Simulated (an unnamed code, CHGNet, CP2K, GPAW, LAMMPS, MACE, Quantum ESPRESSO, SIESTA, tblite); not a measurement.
**Quantum ESPRESSO on free surface of ionic liquid ethylammonium methanesulfonate at 400 K (95 atoms): settings compared**

How far do other settings of Quantum ESPRESSO move the forces in free surface of ionic liquid ethylammonium methanesulfonate at 400 K (95 atoms)? One run of the same program serves as the yardstick.

Program: Quantum ESPRESSO 7.5. Level of theory: the method is named at each step. Results are calculated unless marked as measured.

### Step 1. Starting point

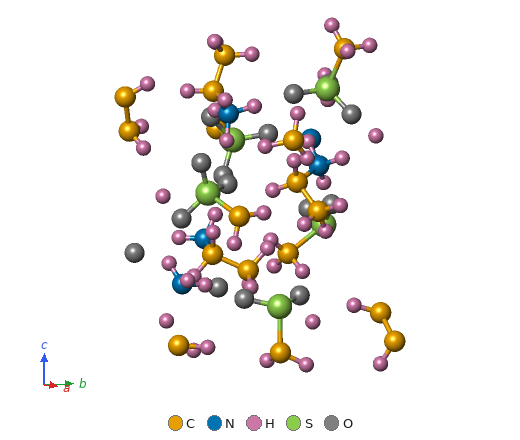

The cell as given, from the side, with the c axis up (carbon orange, nitrogen blue, hydrogen pink, sulfur green, oxygen grey). Bonds to atoms that aren't drawn are left out. Some periodic images of atoms are drawn too.

The cell holds 95 atoms: 15 C, 5 N, 55 H, 5 S and 15 O. Its edges and angles: a = 8.964 Å, b = 8.964 Å, c = 21.783 Å, α = 90.0°, β = 90.0°, γ = 90.0°. 5 ethylammonium, 5 methanesulfonate placed at random, at 1.24 g/cm³, as a film with 10 Å of vacuum; overlaps pushed apart, then 10 ps at 440 K with MMFF94 bonds, angles, torsions, charges and radii (Halgren, J. Comput. Chem. 17, 490 (1996)) in harmonic and 12-6 forms; charges of ions scaled by 0.8. Snapshot after 30 ps at 400 K and fixed volume. Vacuum lies along c.

The yardstick, on the same geometry:

```
method                                           : Kohn-Sham DFT, PBE, SSSP efficiency 1.3.0 pseudopotentials, plane waves (Quantum ESPRESSO 7.5); sssp-pbe-1.3.0-efficiency, cutoffs 60/480 Ry, Γ point
r.m.s. force component                           : 1.21 eV/Å
longest force                                    : 6.85 eV/Å
gap (highest filled to lowest empty level) : 4.425 eV
time                                             : 4.5 min on 4 MPI ranks of Arm Neoverse V2, shared host
CPU time                                         : 18 min
```

### Step 2. PBE+D3(BJ), sssp-1.3.0-efficiency, 60/480 Ry

Method: Kohn-Sham DFT, PBE+D3(BJ), SSSP efficiency 1.3.0 pseudopotentials, plane waves.

The input, pw.in:

```
&control
  calculation = 'scf'
  pseudo_dir = './pseudo'
  outdir = './tmp'
  disk_io = 'none'
  tprnfor = .true.
/
&system
  ibrav = 0
  nat = 95
  ntyp = 5
  ecutwfc = 60
  ecutrho = 480
  nosym = .true.
  occupations = 'smearing'
  smearing = 'fd'
  degauss = 0.003675
  vdw_corr = 'dft-d3'
  dftd3_version = 4
  dftd3_threebody = .false.
/
&electrons
  conv_thr = 4.8e-07
  electron_maxstep = 100
  mixing_beta = 0.4
  mixing_mode = 'local-TF'
  diagonalization = 'david'
/
ATOMIC_SPECIES
C 12.011 C.upf
N 14.007 N.upf
H 1.008 H.upf
S 32.060 S.upf
O 15.999 O.upf
CELL_PARAMETERS angstrom
8.96413 0.00000 0.00000
0.00000 8.96413 0.00000
0.00000 0.00000 21.78341
ATOMIC_POSITIONS crystal
C 0.93529 0.00427 0.88490
C 0.81493 0.98161 0.93389
N 0.86473 0.04589 0.99337
H 0.03021 0.94622 0.90124
H 0.89445 0.95273 0.84392
H 0.96616 0.12735 0.88111
H 0.79217 0.86674 0.94762
H 0.70470 0.02968 0.92400
H 0.97595 0.03089 0.00227
H 0.80554 0.00600 0.02985
H 0.84743 0.15763 0.99064
C 0.47130 0.49071 0.00643
C 0.41700 0.34520 0.03515
N 0.26881 0.36127 0.05993
H 0.56929 0.46825 0.97821
H 0.37794 0.52866 0.97912
H 0.49149 0.57322 0.04616
H 0.48199 0.32413 0.07633
H 0.42149 0.25780 0.99682
H 0.19796 0.42852 0.03293
H 0.26141 0.41262 0.10303
H 0.20817 0.26458 0.06172
C 0.61729 0.32992 0.39732
C 0.63535 0.27110 0.33352
N 0.55001 0.37198 0.29062
H 0.65491 0.44269 0.39919
H 0.50301 0.33024 0.41799
H 0.68667 0.25864 0.42423
H 0.60544 0.16208 0.33404
H 0.75625 0.28281 0.32018
H 0.43433 0.35141 0.29473
H 0.56998 0.35651 0.24271
H 0.56985 0.48405 0.30367
C 0.68430 0.73945 0.11522
C 0.58924 0.67574 0.16608
N 0.49995 0.80838 0.19313
H 0.77880 0.80804 0.12706
H 0.74339 0.65444 0.09392
H 0.62509 0.79460 0.07784
H 0.65622 0.63834 0.20640
H 0.51186 0.59064 0.15057
H 0.44106 0.77922 0.23521
H 0.42835 0.85520 0.16078
H 0.58191 0.88641 0.20752
C 0.21746 0.01172 0.31638
C 0.14117 0.05745 0.25313
N 0.06626 0.92477 0.23087
H 0.29559 0.92194 0.30660
H 0.27345 0.09461 0.34049
H 0.13026 0.96701 0.34705
H 0.21781 0.09614 0.22387
H 0.05210 0.14493 0.25905
H 0.01861 0.95774 0.18996
H 0.97221 0.90392 0.25580
H 0.12907 0.82339 0.22584
C 0.15930 0.78654 0.02824
[... 35 atom lines left out ...]
O 0.53215 0.84170 0.34040
H 0.71617 0.79088 0.44991
H 0.88112 0.80614 0.40655
H 0.75232 0.95321 0.41334
K_POINTS gamma
```

The run is started by

```
$ OMP_NUM_THREADS=1 mpirun -np 4 pw.x -in pw.in > output.txt
```

Log:

```text
Program PWSCF
     gamma-point specific algorithms are used
     one sub-group per band group will be used
     scalapack distributed-memory algorithm (size of sub-group:  2*  2 procs)
     Parallelization info
     sticks:   dense  smooth     PW     G-vecs:    dense   smooth      PW
     Min        2739    1367    340               524392   185401   23156
     Max        2742    1370    344               524402   185408   23169
     Sum       10961    5473   1369              2097583   741619   92645
     bravais-lattice index     =            0
     lattice parameter (alat)  =      16.9398  a.u.
     unit-cell volume          =   11812.4167 (a.u.)^3
     number of atoms/cell      =           95
     number of atomic types    =            5
     number of electrons       =       260.00
     number of Kohn-Sham states=          156
     kinetic-energy cutoff     =      60.0000  Ry
     charge density cutoff     =     480.0000  Ry
     scf convergence threshold =      4.8E-07
     mixing beta               =       0.4000
     number of iterations used =            8  local-TF  mixing
     Exchange-correlation= SLA  PW   PBX  PBC
                           (   1   4   3   4   0   0   0)
     crystal axes: (cart. coord. in units of alat)
               a(1) = (   1.000000   0.000000   0.000000 )
               a(2) = (   0.000000   1.000000   0.000000 )
               a(3) = (   0.000000   0.000000   2.430064 )
     reciprocal axes: (cart. coord. in units 2 pi/alat)
               b(1) = (  1.000000  0.000000  0.000000 )
               b(2) = (  0.000000  1.000000  0.000000 )
               b(3) = (  0.000000  0.000000  0.411512 )
     PseudoPot. # 1 for C :
     Pseudo is Projector augmented-wave + core cor, Zval =  4.0
     PseudoPot. # 2 for N :
     Pseudo is Ultrasoft + core correction, Zval =  5.0
     PseudoPot. # 3 for H :
     Pseudo is Ultrasoft, Zval =  1.0
     PseudoPot. # 4 for S :
     Pseudo is Ultrasoft + core correction, Zval =  6.0
     PseudoPot. # 5 for O :
     Pseudo is Projector augmented-wave + core cor, Zval =  6.0
     atomic species   valence    mass     pseudopotential
     C                 4.00    12.01100     C ( 1.00)
     N                 5.00    14.00700     N ( 1.00)
     H                 1.00     1.00800     H ( 1.00)
     S                 6.00    32.06000     S ( 1.00)
     O                 6.00    15.99900     O ( 1.00)
     No symmetry found
   Cartesian axes
     --------------------------------------------
     DFT-D3 Dispersion Correction (no 3-body):
     --------------------------------------------
       Reference C6 values for interpolation:
         atom   Coordination number   C6
         H          0.912             6.05
         H          0.000            15.18
         C          0.000            98.23
         C          0.987            86.49
         C          1.998            58.72
         C          2.999            51.56
[...]
S          0.000           268.01
         S          0.995           261.99
         S          1.990           251.62
       Values used:
         atom   Coordination number  R0_AB[au]  C6      C8
         C          4.010            2.750     36.63   1059.49
         C          4.012            2.750     36.63   1059.39
         N          4.054            2.478     31.16    687.49
         H          1.005            2.062      6.18     74.66
         H          1.003            2.062      6.18     74.69
         H          0.988            2.062      6.19     74.85
[...]
H          1.006            2.062      6.18     74.65
         H          1.017            2.062      6.17     74.55
         H          1.012            2.062      6.17     74.59
         Molecular C6 ( Ry / a.u.^6 ) =    166649.85
     number of k points=     1  Fermi-Dirac smearing, width (Ry)=  0.0037
                       cart. coord. in units 2pi/alat
        k(    1) = (   0.0000000   0.0000000   0.0000000), wk =   2.0000000
     Dense  grid:  1048792 G-vectors     FFT dimensions: ( 120, 120, 288)
     Smooth grid:   370810 G-vectors     FFT dimensions: (  90,  90, 216)
     Initial potential from superposition of free atoms
     starting charge     259.9986, renormalised to     260.0000
     negative rho (up, down):  2.171E-04 0.000E+00
     Starting wfcs are  215 randomized atomic wfcs
     Self-consistent Calculation
     iteration #  1     ecut=    60.00 Ry     beta= 0.40
     negative rho (up, down):  8.252E-08 0.000E+00
     total energy              =   -1189.21399537 Ry
     estimated scf accuracy    <      12.92673391 Ry
     iteration #  2     ecut=    60.00 Ry     beta= 0.40
     total energy              =   -1187.93977469 Ry
     estimated scf accuracy    <       4.70210567 Ry
     iteration #  3     ecut=    60.00 Ry     beta= 0.40
     total energy              =   -1188.56562407 Ry
     estimated scf accuracy    <       0.59442065 Ry
     iteration #  4     ecut=    60.00 Ry     beta= 0.40
     total energy              =   -1188.55675694 Ry
     estimated scf accuracy    <       0.18599527 Ry
     iteration #  5     ecut=    60.00 Ry     beta= 0.40
     total energy              =   -1188.56304504 Ry
     estimated scf accuracy    <       0.06895190 Ry
     iteration #  6     ecut=    60.00 Ry     beta= 0.40
     negative rho (up, down):  2.153E-06 0.000E+00
     total energy              =   -1188.56162591 Ry
     estimated scf accuracy    <       0.04025245 Ry
[...]
negative rho (up, down):  7.258E-03 0.000E+00
[...]
negative rho (up, down):  2.401E-02 0.000E+00
[...]
negative rho (up, down):  9.468E-03 0.000E+00
[...]
c_bands:  1 eigenvalues not converged
[...]
total energy              =   -1188.55456444 Ry
[...]
iteration # 24     ecut=    60.00 Ry     beta= 0.40
[...]
total energy              =   -1188.55456466 Ry
     estimated scf accuracy    <       0.00000135 Ry
     iteration # 25     ecut=    60.00 Ry     beta= 0.40
     negative rho (up, down):  6.541E-04 0.000E+00
     total energy              =   -1188.55456523 Ry
     estimated scf accuracy    <       0.00000076 Ry
     iteration # 26     ecut=    60.00 Ry     beta= 0.40
     negative rho (up, down):  7.805E-04 0.000E+00
     End of self-consistent calculation
          k = 0.0000 0.0000 0.0000 ( 46323 PWs)   bands (ev):
   -25.7511 -25.6356 -25.1848 -25.1385 -24.7088 -22.4035 -22.2484 -22.1431
   -21.8109 -21.6357 -21.5816 -21.5519 -21.4034 -21.3144 -21.2709 -21.1663
   -21.0483 -20.9645 -20.8564 -20.4726 -16.2245 -15.9193 -15.9021 -15.7252
   -15.4392 -15.0789 -15.0749 -14.9682 -14.8495 -14.7565 -13.2547 -12.9205
   -12.8308 -12.5674 -12.4547 -11.7718 -11.6381 -11.4926 -11.1707 -11.0399
   -10.9962 -10.8657 -10.6680 -10.6036 -10.5751 -10.3514 -10.2670 -10.1585
[...]
-2.7716  -2.5948   1.8306   2.0947   2.4600   2.9079   3.0937   3.3137
     3.3852   3.5090   3.5853   3.6283   3.6953   3.7220   3.7487   3.7744
     3.9040   3.9309   3.9724   4.0946   4.0972   4.1301   4.2233   4.2470
     4.2846   4.3386   4.4763   4.5629
     the Fermi energy is    -0.8084 ev
!    total energy              =   -1188.55456512 Ry
     estimated scf accuracy    <       0.00000026 Ry
     smearing contrib. (-TS)   =      -0.00000000 Ry
     internal energy E=F+TS    =   -1188.55456512 Ry
     The total energy is F=E-TS. E is the sum of the following terms:
     one-electron contribution =   -5793.99744715 Ry
     hartree contribution      =    2965.68835355 Ry
     xc contribution           =    -292.81327387 Ry
     ewald contribution        =    2168.14003063 Ry
     DFT-D3 Dispersion         =      -0.34465556 Ry
     one-center paw contrib.   =    -235.22757272 Ry
     convergence has been achieved in  26 iterations
     negative rho (up, down):  7.805E-04 0.000E+00
     Forces acting on atoms (cartesian axes, Ry/au):
     atom    1 type  1   force =    -0.04152334    0.05861988    0.04444220
     atom    2 type  1   force =    -0.00697726   -0.01102340    0.02610133
     atom    3 type  2   force =    -0.02515465   -0.00718970   -0.01314552
     atom    4 type  3   force =     0.04989850   -0.02694584    0.00564980
     atom    5 type  3   force =     0.00008814   -0.00082190   -0.03954581
     atom    6 type  3   force =    -0.01959534   -0.04775156   -0.00919731
[...]
atom   93 type  3   force =    -0.02118514   -0.03592705    0.01097367
     atom   94 type  3   force =     0.05435103   -0.01401522    0.00131351
     atom   95 type  3   force =     0.00614587    0.00259266   -0.01500323
     Total force =     0.793612     Total SCF correction =     0.000978
     Message from routine punch:
     Nothing written, as per user request (disk_io='none')
```

It took 4.3 min on 4 MPI ranks of Arm Neoverse V2, shared host; peak memory 4.3 GiB; 17 min of CPU time.

Banners, paths, timers and routine set-up lines are dropped from the logs unmarked, and long logs keep their key lines alone; longer cuts are marked.

Against the reference:

```
r.m.s. force component                           : 1.209 eV/Å
r.m.s. difference of force components            : 10.55 meV/Å
longest difference of force vectors              : 63.19 meV/Å
force difference over r.m.s. force               : 0.8723 %
slope of forces against the reference's          : 0.999
correlation of force components                  : 1
gap (highest filled to lowest empty level) : 4.425 eV
gap difference                                   : 0 eV
```

Length of the force difference by element (eV/Å):

| element | atoms | mean | most |
| --- | --- | --- | --- |
| C | 15 | 0.021 | 0.028 |
| H | 55 | 0.010 | 0.018 |
| N | 5 | 0.019 | 0.028 |
| O | 15 | 0.016 | 0.021 |
| S | 5 | 0.047 | 0.063 |

Levels nearest the highest filled one (eV from it): -1.16, -1.14, -1.08, -1.07, -1.02, -1.00, -0.91, -0.80, -0.79, -0.19, -0.18, 0.00, 4.43, 4.69, 5.05, 5.50, 5.69, 5.91, 5.98, 6.10, 6.18, 6.22, 6.29, 6.32.

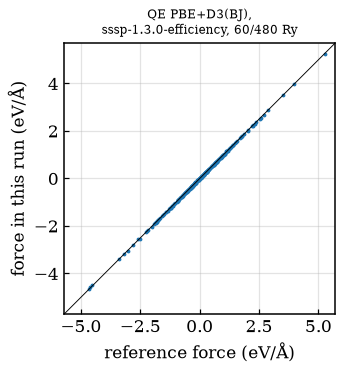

Force components against those of the reference; the line marks equality.

The surroundings of N47, one of the 5 N atoms, nearest first, numbered as they follow in the input and with coordinates relative to it.

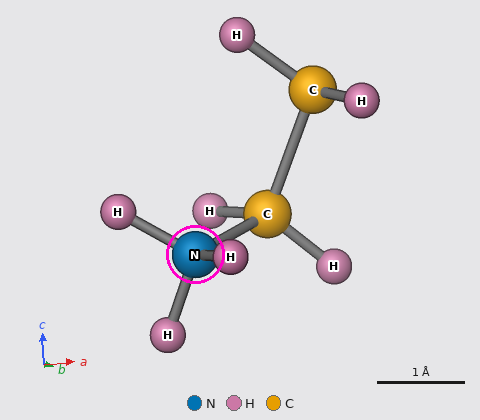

The atoms of the table, within 2.6 Å (arrows a, b, c point along x, y, z); some may hide others; the central atom is ringed.

| atom | x | y | z | distance (Å) | bonds | Fx | Fy | Fz (eV/Å) |
| --- | --- | --- | --- | --- | --- | --- | --- | --- |
| N47 | 0.00 | 0.00 | 0.00 | 0.00 | 4 | -0.57 | -0.70 | -1.24 |
| H54 | -0.84 | -0.19 | 0.54 | 1.02 | 1 | -0.49 | -0.37 | 0.82 |
| H53 | -0.43 | 0.30 | -0.89 | 1.03 | 1 | 0.08 | -0.60 | -0.73 |
| H55 | 0.56 | -0.91 | -0.11 | 1.07 | 1 | -0.34 | 1.16 | 0.25 |
| C46 | 0.67 | 1.19 | 0.48 | 1.45 | 4 | -1.84 | -0.29 | 5.26 |
| H51 | 1.36 | 1.54 | -0.15 | 2.06 | 1 | 2.69 | 1.15 | -2.81 |
| H52 | -0.13 | 1.97 | 0.61 | 2.07 | 1 | 0.70 | -0.62 | -0.05 |
| C45 | 1.36 | 0.78 | 1.86 | 2.43 | 4 | -1.90 | -1.22 | -1.86 |
| H50 | 0.57 | 0.38 | 2.53 | 2.62 | 1 | 0.09 | 0.00 | -0.08 |
| H48 | 2.06 | -0.03 | 1.65 | 2.64 | 1 | 0.22 | -0.18 | 0.16 |

Forces lie 0.87 % from the reference's, at 0.96 times its CPU time.

### Step 3. Summary of results

```yaml
force_difference_from_the_reference: QE PBE+D3(BJ), sssp-1.3.0-efficiency, 60/480 Ry, 0.87 %
its_cpu_time: 17 min
```

In the reference's own program, potentials and cutoffs, a change of model alone moves forces by 0.87 % (QE PBE+D3(BJ), sssp-1.3.0-efficiency, 60/480 Ry). The network of contacts between molecules at the start is that of the classical potential that made the cell, and needn't be the one that DFT or experiment would give. The reference's PBE has no dispersion term, which matters for the binding between molecules or layers. The electronic-structure runs sample only Γ, in a cell whose shortest periodic width is 9 Å.

[Also dropped from logs without a mark: logging warnings of Python, and SIESTA's first energy breakdown and zero terms.]

[Logs are printed without paths, hosts, clocks, repeated set-up lines and the standing remarks that a program may print on its own settings, such as how far it seeks lower states.]

[Hosts, paths, dates, database ids (printed as entryN), source tags and the programs' standing remarks are cut or masked in the printed files.]

[The MMFF94 radii named for the starting cell were scaled by 0.96; in molecules described by MMFF94, hydrogen bound to N, O or S took a small fixed 12-6 site in their place.]
